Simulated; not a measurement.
## Molecular dynamics, with input and output: CH₈Ge₂ (part 1 of 3)

System: CH₈Ge₂, SMILES [GeH3][CH2][GeH3].
Method: RKS revPBE-d3bj/def2-SVP.

The geometry comes from this level: PBE0-D4/def2-TZVP.

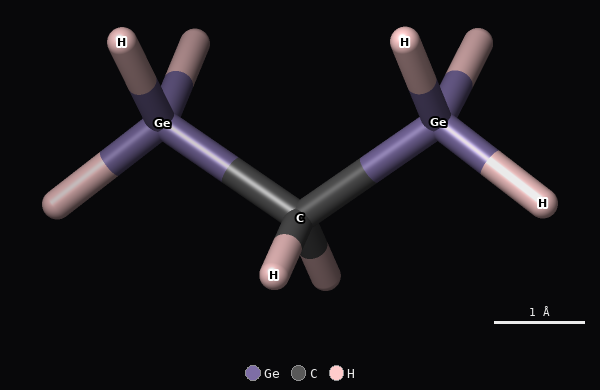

**Figure 1.** The starting structure (stick view, seen at an oblique angle). Sticks mark near contacts.

Input file:
```yaml
crystal:
  periodic: [false, false, false]
  atoms:
    - {symbol: Ge, position_ang: [-1.118865, 1.057680, -0.588779]}
    - {symbol: C, position_ang: [-0.279038, -0.690729, -0.344779]}
    - {symbol: Ge, position_ang: [1.303386, -0.652786, 0.802512]}
    - {symbol: H, position_ang: [-2.352917, 0.944870, -1.502551]}
    - {symbol: H, position_ang: [-0.116204, 2.035677, -1.226598]}
    - {symbol: H, position_ang: [-1.559502, 1.621584, 0.773744]}
    - {symbol: H, position_ang: [0.004338, -1.085268, -1.323207]}
    - {symbol: H, position_ang: [-1.011428, -1.376381, 0.087378]}
    - {symbol: H, position_ang: [0.924211, -0.132619, 2.200464]}
    - {symbol: H, position_ang: [2.365339, 0.283500, 0.198981]}
    - {symbol: H, position_ang: [1.906177, -2.062526, 0.943434]}
basis:
  gaussian: {orbitals: def2-SVP}
hamiltonian: {xc: {name: revPBE}, dispersion: d3bj}
md: {timestep: 1 fs, n_steps: 50, ensemble: nvt_nose_hoover, temperature: 500, initial_velocities: maxwell_boltzmann, seed: 474}
```

Machine: 4 threads of Arm Neoverse V2, 23 GiB of memory available, shared host.

Command:
```bash
dft run in.yaml --threads 4 --pin off --events-out ev --progress --plain --max-ram 10444MiB
```

What the program printed:
```
Functional definition: revPBE
  name "revPBE"
  cite "Zhang & Yang, Phys. Rev. Lett. 80, 890 (1998) doi:10.1103/PhysRevLett.80.890"
  cite "Perdew, Burke & Ernzerhof, Phys. Rev. Lett. 77, 3865 (1996) doi:10.1103/PhysRevLett.77.3865"
  parameter kappa = 1.245
  parameter beta = 0.06672455060314922
  exchange = pbe_x(kappa = kappa, mu = beta*pi^2/3)
  correlation = pbe_c(beta = beta)
1324 factors; their error is unknown
mean field evaluation 1: about -114172.1118 eV, gradient 5.9e1 eV
mean field evaluation 2: about -114158.6154 eV, gradient 8.6e1 eV
mean field evaluation 4: about -114179.4107 eV, gradient 5.0e0 eV
mean field evaluation 8: about -114179.4475 eV, gradient 4.1e-2 eV
mean field evaluation 16: about -114179.3730 eV, gradient 3.1e-5 eV
mean field -114179.37295078 eV, -4196.0145623825 hartree, gradient 3.1e-5 eV, S^2 0.000000; 0 other end points of the search recorded, 0 dependent functions left out
the calculation of the forces begins
reference -114179.37300366 eV, -4196.0145643259 hartree; 39, 39 occupied and 79, 79 virtual orbitals, 1324 factors
md step     0: t =     0.00 fs  T =   500.0 K  F+E_penalty+E_count = -114179.89393732 eV  E_kin = 0.581670 eV  conserved = -114179.31226733 eV  (24 SCF iters)
these checks for a lower state are left out or cut short: starts, cluster_reference, orbital_swaps, neighbouring_geometries, increment
1324 factors; their error is unknown
mean field -114179.36469937 eV, -4196.0142591489 hartree, gradient 1.1e-5 eV, S^2 0.000000; 0 other end points of the search recorded, 0 dependent functions left out
the calculation of the forces begins
reference -114179.36475212 eV, -4196.0142610871 hartree; 39, 39 occupied and 79, 79 virtual orbitals, 1324 factors
md step     1: t =     1.00 fs  T =   492.2 K  F+E_penalty+E_count = -114179.88444373 eV  E_kin = 0.572638 eV  conserved = -114179.31180581 eV  (26 SCF iters, 3 dispersion substeps)
[... from here on the SCF iterations and repeated set-up lines of each step are left out, up to the last step ...]
md step     2: t =     2.00 fs  T =   466.0 K  F+E_penalty+E_count = -114179.85338343 eV  E_kin = 0.542064 eV  conserved = -114179.31132244 eV  (27 SCF iters, 3 dispersion substeps)
md step     3: t =     3.00 fs  T =   427.9 K  F+E_penalty+E_count = -114179.80872711 eV  E_kin = 0.497758 eV  conserved = -114179.31098160 eV  (27 SCF iters, 3 dispersion substeps)
md step     4: t =     4.00 fs  T =   383.9 K  F+E_penalty+E_count = -114179.75703376 eV  E_kin = 0.446660 eV  conserved = -114179.31040795 eV  (27 SCF iters, 3 dispersion substeps)
md step     5: t =     5.00 fs  T =   342.4 K  F+E_penalty+E_count = -114179.70791003 eV  E_kin = 0.398298 eV  conserved = -114179.30968561 eV  (27 SCF iters, 3 dispersion substeps)
md step     6: t =     6.00 fs  T =   312.4 K  F+E_penalty+E_count = -114179.67264520 eV  E_kin = 0.363451 eV  conserved = -114179.30932763 eV  (27 SCF iters, 3 dispersion substeps)
md step     7: t =     7.00 fs  T =   298.4 K  F+E_penalty+E_count = -114179.65660196 eV  E_kin = 0.347140 eV  conserved = -114179.30967739 eV  (27 SCF iters, 3 dispersion substeps)
md step     8: t =     8.00 fs  T =   295.5 K  F+E_penalty+E_count = -114179.65405072 eV  E_kin = 0.343787 eV  conserved = -114179.31058655 eV  (27 SCF iters, 3 dispersion substeps)
md step     9: t =     9.00 fs  T =   292.1 K  F+E_penalty+E_count = -114179.65081273 eV  E_kin = 0.339863 eV  conserved = -114179.31140661 eV  (27 SCF iters, 3 dispersion substeps)
md step    10: t =    10.00 fs  T =   278.4 K  F+E_penalty+E_count = -114179.63463372 eV  E_kin = 0.323921 eV  conserved = -114179.31132797 eV  (27 SCF iters, 3 dispersion substeps)
md step    11: t =    11.00 fs  T =   256.1 K  F+E_penalty+E_count = -114179.60733694 eV  E_kin = 0.297980 eV  conserved = -114179.31014818 eV  (27 SCF iters, 3 dispersion substeps)
md step    12: t =    12.00 fs  T =   239.8 K  F+E_penalty+E_count = -114179.58690615 eV  E_kin = 0.278996 eV  conserved = -114179.30889352 eV  (27 SCF iters, 3 dispersion substeps)
md step    13: t =    13.00 fs  T =   244.2 K  F+E_penalty+E_count = -114179.59181845 eV  E_kin = 0.284126 eV  conserved = -114179.30889178 eV  (27 SCF iters, 3 dispersion substeps)
md step    14: t =    14.00 fs  T =   269.6 K  F+E_penalty+E_count = -114179.62214060 eV  E_kin = 0.313581 eV  conserved = -114179.31001993 eV  (27 SCF iters, 3 dispersion substeps)
md step    15: t =    15.00 fs  T =   302.4 K  F+E_penalty+E_count = -114179.66115160 eV  E_kin = 0.351839 eV  conserved = -114179.31109408 eV  (27 SCF iters, 3 dispersion substeps)
md step    16: t =    16.00 fs  T =   329.3 K  F+E_penalty+E_count = -114179.69237539 eV  E_kin = 0.383088 eV  conserved = -114179.31145369 eV  (27 SCF iters, 3 dispersion substeps)
md step    17: t =    17.00 fs  T =   345.0 K  F+E_penalty+E_count = -114179.70994462 eV  E_kin = 0.401298 eV  conserved = -114179.31124976 eV  (27 SCF iters, 3 dispersion substeps)
md step    18: t =    18.00 fs  T =   351.4 K  F+E_penalty+E_count = -114179.71666126 eV  E_kin = 0.408785 eV  conserved = -114179.31095726 eV  (27 SCF iters, 3 dispersion substeps)
md step    19: t =    19.00 fs  T =   352.0 K  F+E_penalty+E_count = -114179.71678206 eV  E_kin = 0.409454 eV  conserved = -114179.31091755 eV  (27 SCF iters, 3 dispersion substeps)
md step    20: t =    20.00 fs  T =   347.5 K  F+E_penalty+E_count = -114179.71113751 eV  E_kin = 0.404282 eV  conserved = -114179.31097547 eV  (27 SCF iters, 3 dispersion substeps)
md step    21: t =    21.00 fs  T =   338.5 K  F+E_penalty+E_count = -114179.69972966 eV  E_kin = 0.393796 eV  conserved = -114179.31059910 eV  (27 SCF iters, 3 dispersion substeps)
md step    22: t =    22.00 fs  T =   330.5 K  F+E_penalty+E_count = -114179.68908300 eV  E_kin = 0.384522 eV  conserved = -114179.30978489 eV  (27 SCF iters, 3 dispersion substeps)
md step    23: t =    23.00 fs  T =   333.0 K  F+E_penalty+E_count = -114179.69115599 eV  E_kin = 0.387362 eV  conserved = -114179.30959925 eV  (27 SCF iters, 3 dispersion substeps)
md step    24: t =    24.00 fs  T =   347.0 K  F+E_penalty+E_count = -114179.70798186 eV  E_kin = 0.403736 eV  conserved = -114179.31067400 eV  (27 SCF iters, 3 dispersion substeps)
md step    25: t =    25.00 fs  T =   359.9 K  F+E_penalty+E_count = -114179.72345789 eV  E_kin = 0.418678 eV  conserved = -114179.31188229 eV  (27 SCF iters, 3 dispersion substeps)
md step    26: t =    26.00 fs  T =   357.0 K  F+E_penalty+E_count = -114179.71940331 eV  E_kin = 0.415287 eV  conserved = -114179.31192855 eV  (27 SCF iters, 3 dispersion substeps)
md step    27: t =    27.00 fs  T =   337.3 K  F+E_penalty+E_count = -114179.69473698 eV  E_kin = 0.392443 eV  conserved = -114179.31081757 eV  (27 SCF iters, 3 dispersion substeps)
md step    28: t =    28.00 fs  T =   314.6 K  F+E_penalty+E_count = -114179.66614631 eV  E_kin = 0.365940 eV  conserved = -114179.30942487 eV  (27 SCF iters, 3 dispersion substeps)
md step    29: t =    29.00 fs  T =   305.8 K  F+E_penalty+E_count = -114179.65461771 eV  E_kin = 0.355742 eV  conserved = -114179.30878353 eV  (27 SCF iters, 3 dispersion substeps)
md step    30: t =    30.00 fs  T =   318.5 K  F+E_penalty+E_count = -114179.66937556 eV  E_kin = 0.370545 eV  conserved = -114179.30946297 eV  (27 SCF iters, 3 dispersion substeps)
md step    31: t =    31.00 fs  T =   344.2 K  F+E_penalty+E_count = -114179.69984819 eV  E_kin = 0.400371 eV  conserved = -114179.31090821 eV  (27 SCF iters, 3 dispersion substeps)
md step    32: t =    32.00 fs  T =   365.4 K  F+E_penalty+E_count = -114179.72449816 eV  E_kin = 0.425058 eV  conserved = -114179.31175398 eV  (26 SCF iters, 3 dispersion substeps)
md step    33: t =    33.00 fs  T =   371.8 K  F+E_penalty+E_count = -114179.73067376 eV  E_kin = 0.432549 eV  conserved = -114179.31138254 eV  (27 SCF iters, 3 dispersion substeps)
md step    34: t =    34.00 fs  T =   366.7 K  F+E_penalty+E_count = -114179.72311888 eV  E_kin = 0.426587 eV  conserved = -114179.31076061 eV  (27 SCF iters, 3 dispersion substeps)
md step    35: t =    35.00 fs  T =   356.8 K  F+E_penalty+E_count = -114179.71061673 eV  E_kin = 0.415031 eV  conserved = -114179.31079034 eV  (27 SCF iters, 3 dispersion substeps)
md step    36: t =    36.00 fs  T =   342.8 K  F+E_penalty+E_count = -114179.69350993 eV  E_kin = 0.398782 eV  conserved = -114179.31090307 eV  (27 SCF iters, 3 dispersion substeps)
md step    37: t =    37.00 fs  T =   324.5 K  F+E_penalty+E_count = -114179.67084309 eV  E_kin = 0.377548 eV  conserved = -114179.31042417 eV  (27 SCF iters, 3 dispersion substeps)
md step    38: t =    38.00 fs  T =   307.9 K  F+E_penalty+E_count = -114179.64977945 eV  E_kin = 0.358147 eV  conserved = -114179.30969336 eV  (26 SCF iters, 3 dispersion substeps)
md step    39: t =    39.00 fs  T =   301.4 K  F+E_penalty+E_count = -114179.64111614 eV  E_kin = 0.350666 eV  conserved = -114179.30943987 eV  (27 SCF iters, 3 dispersion substeps)
md step    40: t =    40.00 fs  T =   308.0 K  F+E_penalty+E_count = -114179.64838206 eV  E_kin = 0.358306 eV  conserved = -114179.31002561 eV  (27 SCF iters, 3 dispersion substeps)
md step    41: t =    41.00 fs  T =   319.9 K  F+E_penalty+E_count = -114179.66232885 eV  E_kin = 0.372150 eV  conserved = -114179.31114908 eV  (28 SCF iters, 3 dispersion substeps)
md step    42: t =    42.00 fs  T =   323.3 K  F+E_penalty+E_count = -114179.66595908 eV  E_kin = 0.376120 eV  conserved = -114179.31188572 eV  (28 SCF iters, 3 dispersion substeps)
md step    43: t =    43.00 fs  T =   310.1 K  F+E_penalty+E_count = -114179.64887083 eV  E_kin = 0.360720 eV  conserved = -114179.31128705 eV  (28 SCF iters, 3 dispersion substeps)
md step    44: t =    44.00 fs  T =   288.3 K  F+E_penalty+E_count = -114179.62076882 eV  E_kin = 0.335362 eV  conserved = -114179.30960401 eV  (27 SCF iters, 3 dispersion substeps)
md step    45: t =    45.00 fs  T =   277.7 K  F+E_penalty+E_count = -114179.60645167 eV  E_kin = 0.323061 eV  conserved = -114179.30862225 eV  (27 SCF iters, 3 dispersion substeps)
md step    46: t =    46.00 fs  T =   289.5 K  F+E_penalty+E_count = -114179.61993964 eV  E_kin = 0.336771 eV  conserved = -114179.30946955 eV  (27 SCF iters, 3 dispersion substeps)
md step    47: t =    47.00 fs  T =   314.0 K  F+E_penalty+E_count = -114179.64882506 eV  E_kin = 0.365292 eV  conserved = -114179.31100702 eV  (28 SCF iters, 3 dispersion substeps)
md step    48: t =    48.00 fs  T =   332.8 K  F+E_penalty+E_count = -114179.67009428 eV  E_kin = 0.387187 eV  conserved = -114179.31167028 eV  (27 SCF iters, 3 dispersion substeps)
md step    49: t =    49.00 fs  T =   337.0 K  F+E_penalty+E_count = -114179.67308678 eV  E_kin = 0.392003 eV  conserved = -114179.31121405 eV  (28 SCF iters, 3 dispersion substeps)
these checks for a lower state are left out or cut short: starts, cluster_reference, orbital_swaps, neighbouring_geometries, increment
1324 factors; their error is unknown
mean field -114179.15009035 eV, -4196.0063724126 hartree, gradient 1.2e-5 eV, S^2 0.000000; 0 other end points of the search recorded, 0 dependent functions left out
the calculation of the forces begins
reference -114179.15014184 eV, -4196.0063743048 hartree; 39, 39 occupied and 79, 79 virtual orbitals, 1324 factors
1324 factors; their error is unknown
mean field evaluation 416: about -114179.2252 eV, gradient 4.0e-2 eV
mean field -114179.15009035 eV, -4196.0063724126 hartree, gradient 1.1e-5 eV, S^2 0.000000; 1 other end points of the search recorded, 0 dependent functions left out
the calculation of the forces begins
reference -114179.15014184 eV, -4196.0063743048 hartree; 39, 39 occupied and 79, 79 virtual orbitals, 1324 factors
md step    50: t =    50.00 fs  T =   331.1 K  F+E_penalty+E_count = -114179.66404648 eV  E_kin = 0.385194 eV  conserved = -114179.31037666 eV  (26 SCF iters, 3 dispersion substeps)
```

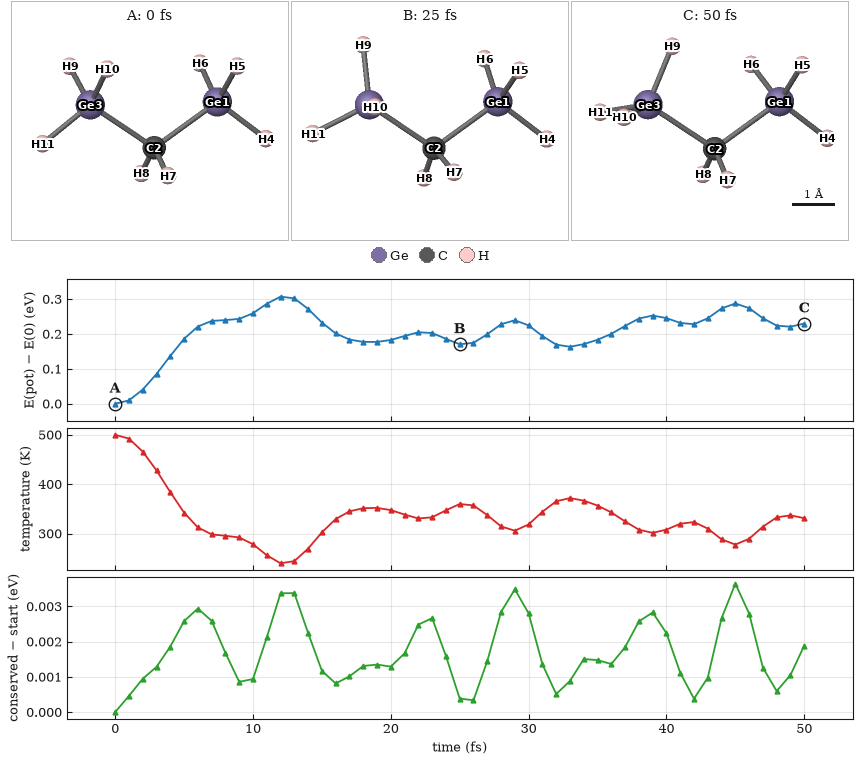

**Figure 2.** Frames of the molecular dynamics (ball-and-stick, seen at a tilt) above the curves, on which the letters mark them. The trajectory kept here has 51 frames over 50 fs. The temperature starts at 500 K, ranges from 240 to 500 K and averages 327 K over the second half. The potential energy ends 0.230 eV above its first value. The conserved quantity stays within 0.0036 eV. After an unweighted best fit of the last frame on the first, the root-mean-square displacement is 0.78 Å, and H9 has moved furthest (1.42 Å).

```
Total energy: -114179.66409797 eV, -4196.0252618442 hartree
Atom 0 at    -1.177415     1.081740    -0.585989 Å, force    -0.230423    -1.185328     0.388641 eV/Å
Atom 1 at    -0.150440    -0.651647    -0.523574 Å, force    -0.459894    -0.783200    -0.427847 eV/Å
Atom 2 at     1.339608    -0.682465     0.830247 Å, force    -0.029113     0.043470    -0.727009 eV/Å
Atom 3 at    -2.423945     0.982859    -1.543130 Å, force     0.249620     0.000432     0.224801 eV/Å
Atom 4 at    -0.324404     2.264578    -0.958152 Å, force     0.505319     0.606595    -0.280643 eV/Å
Atom 5 at    -1.597835     1.230086     0.903237 Å, force    -0.234373     0.192882    -0.042923 eV/Å
Atom 6 at     0.233429    -0.944459    -1.541257 Å, force    -0.159435     0.198075     0.440968 eV/Å
Atom 7 at    -0.930811    -1.442911    -0.246524 Å, force     0.751474     0.631905    -0.198527 eV/Å
Atom 8 at     1.520634     0.799893     1.169101 Å, force    -0.011865     0.336912     0.584961 eV/Å
Atom 9 at     2.778111    -1.062480     0.329335 Å, force    -0.320829    -0.181084    -0.205553 eV/Å
Atom 10 at     0.981329    -1.659541     1.970053 Å, force    -0.060482     0.139341     0.243133 eV/Å
Dipole moment:    -0.046144    -0.095529    -0.088549 e Å
```

Trajectory as extended XYZ (Å, eV, eV/Å), 51 frames, from step=0 to step=50:
```
11
Properties=species:S:1:pos:R:3:forces:R:3 step=0 time_fs=0.0 energy=-114179.89394 temperature=500.0
Ge   -1.1189    1.0577   -0.5888   -0.0760   0.1355  -0.0267
C    -0.2790   -0.6907   -0.3448    0.0895   0.2150   0.1085
Ge    1.3034   -0.6528    0.8025    0.1285  -0.0090   0.0908
H    -2.3529    0.9449   -1.5026   -0.2094  -0.0237  -0.1559
H    -0.1162    2.0357   -1.2266    0.1648   0.1577  -0.1034
H    -1.5595    1.6216    0.7737   -0.0704   0.0902   0.2228
H     0.0043   -1.0853   -1.3232    0.1457  -0.2060  -0.5069
H    -1.0114   -1.3764    0.0874   -0.3796  -0.3567   0.2224
H     0.9242   -0.1326    2.2005   -0.0637   0.0854   0.2266
H     2.3653    0.2835    0.1990    0.1713   0.1532  -0.0996
H     1.9062   -2.0625    0.9434    0.0994  -0.2417   0.0214
11
Properties=species:S:1:pos:R:3:forces:R:3 step=1 time_fs=1.0 energy=-114179.88444 temperature=492.2
Ge   -1.1187    1.0578   -0.5876   -0.6835  -0.0849  -0.1636
C    -0.2841   -0.6896   -0.3508    0.5441   0.3232  -0.0347
Ge    1.3037   -0.6528    0.8035    0.2553   0.0563  -0.0220
H    -2.3641    0.9169   -1.5286    0.1065   0.0570   0.1239
H    -0.1354    2.0263   -1.2248    0.3846   0.3598  -0.2396
H    -1.5664    1.6344    0.7724   -0.0644   0.0346   0.1492
H     0.0312   -1.0811   -1.3258    0.0780  -0.0958  -0.4055
H    -1.0023   -1.3909    0.0573   -0.5931  -0.5244   0.3690
H     0.9492   -0.0830    2.1928   -0.0604   0.0056   0.1842
H     2.3990    0.2661    0.1893   -0.0317  -0.0201  -0.0357
H     1.8766   -2.0839    0.9359    0.0645  -0.1114   0.0747
11
Properties=species:S:1:pos:R:3:forces:R:3 step=2 time_fs=2.0 energy=-114179.85338 temperature=466.0
Ge   -1.1186    1.0580   -0.5864   -1.1925  -0.2489  -0.2736
C    -0.2888   -0.6881   -0.3568    0.8175   0.1733  -0.1777
Ge    1.3040   -0.6528    0.8044    0.3816   0.1000  -0.0793
H    -2.3742    0.8894   -1.5535    0.3666   0.1419   0.3656
H    -0.1510    2.0204   -1.2253    0.5490   0.5109  -0.3427
H    -1.5739    1.6476    0.7726   -0.0468  -0.0297   0.0555
H     0.0588   -1.0779   -1.3322   -0.0469   0.0575  -0.1703
H    -0.9988   -1.4104    0.0308   -0.5761  -0.4782   0.3749
H     0.9736   -0.0334    2.1869   -0.0484  -0.0972   0.0933
H     2.4324    0.2485    0.1793   -0.2311  -0.1764   0.0289
H     1.8477   -2.1063    0.9290    0.0269   0.0467   0.1255
11
Properties=species:S:1:pos:R:3:forces:R:3 step=3 time_fs=3.0 energy=-114179.80873 temperature=427.9
Ge   -1.1187    1.0581   -0.5853   -1.5358  -0.3155  -0.3792
C    -0.2928   -0.6865   -0.3630    0.8939  -0.1951  -0.2385
Ge    1.3043   -0.6528    0.8054    0.4817   0.1221  -0.0933
H    -2.3809    0.8633   -1.5749    0.5478   0.2228   0.5471
H    -0.1613    2.0193   -1.2291    0.6179   0.5695  -0.3831
H    -1.5819    1.6605    0.7732   -0.0214  -0.0946  -0.0419
H     0.0860   -1.0741   -1.3403   -0.1980   0.2071   0.0930
H    -1.0008   -1.4345    0.0079   -0.3456  -0.2112   0.2633
H     0.9975    0.0153    2.1819   -0.0359  -0.2146  -0.0227
H     2.4636    0.2292    0.1695   -0.4009  -0.2970   0.0813
H     1.8190   -2.1282    0.9234   -0.0036   0.2065   0.1741
11
Properties=species:S:1:pos:R:3:forces:R:3 step=4 time_fs=4.0 energy=-114179.75703 temperature=383.9
Ge   -1.1189    1.0582   -0.5842   -1.6860  -0.2696  -0.5012
C    -0.2961   -0.6851   -0.3694    0.8498  -0.6368  -0.2002
Ge    1.3048   -0.6528    0.8063    0.5397   0.1255  -0.0833
H    -2.3823    0.8393   -1.5911    0.6454   0.2939   0.6608
H    -0.1656    2.0238   -1.2365    0.5750   0.5164  -0.3457
H    -1.5901    1.6725    0.7735    0.0072  -0.1523  -0.1277
H     0.1112   -1.0683   -1.3475   -0.3359   0.3156   0.2933
H    -1.0061   -1.4606   -0.0125   -0.0194   0.1702   0.1079
H     1.0210    0.0620    2.1767   -0.0297  -0.3345  -0.1387
H     2.4909    0.2071    0.1605   -0.5252  -0.3736   0.1137
H     1.7902   -2.1482    0.9194   -0.0209   0.3452   0.2210
11
Properties=species:S:1:pos:R:3:forces:R:3 step=5 time_fs=5.0 energy=-114179.70791 temperature=342.4
Ge   -1.1194    1.0582   -0.5832   -1.6541  -0.1305  -0.6416
C    -0.2988   -0.6842   -0.3759    0.7794  -0.9925  -0.0793
Ge    1.3053   -0.6528    0.8072    0.5477   0.1131  -0.0667
H    -2.3775    0.8182   -1.6009    0.6620   0.3508   0.7062
H    -0.1645    2.0331   -1.2473    0.4366   0.3654  -0.2383
H    -1.5982    1.6831    0.7725    0.0339  -0.1967  -0.1899
H     0.1333   -1.0595   -1.3518   -0.4281   0.3641   0.3774
H    -1.0116   -1.4851   -0.0318    0.2739   0.5289  -0.0221
H     1.0443    0.1054    2.1702   -0.0332  -0.4438  -0.2340
H     2.5132    0.1814    0.1526   -0.5958  -0.4050   0.1220
H     1.7613   -2.1649    0.9176   -0.0224   0.4463   0.2662
```

Time and hardware: the run behind this (11 atoms in its input) took 60 s of wall time on 4 threads of Arm Neoverse V2. The machine was shared, so the time is rough. The program was a development build.
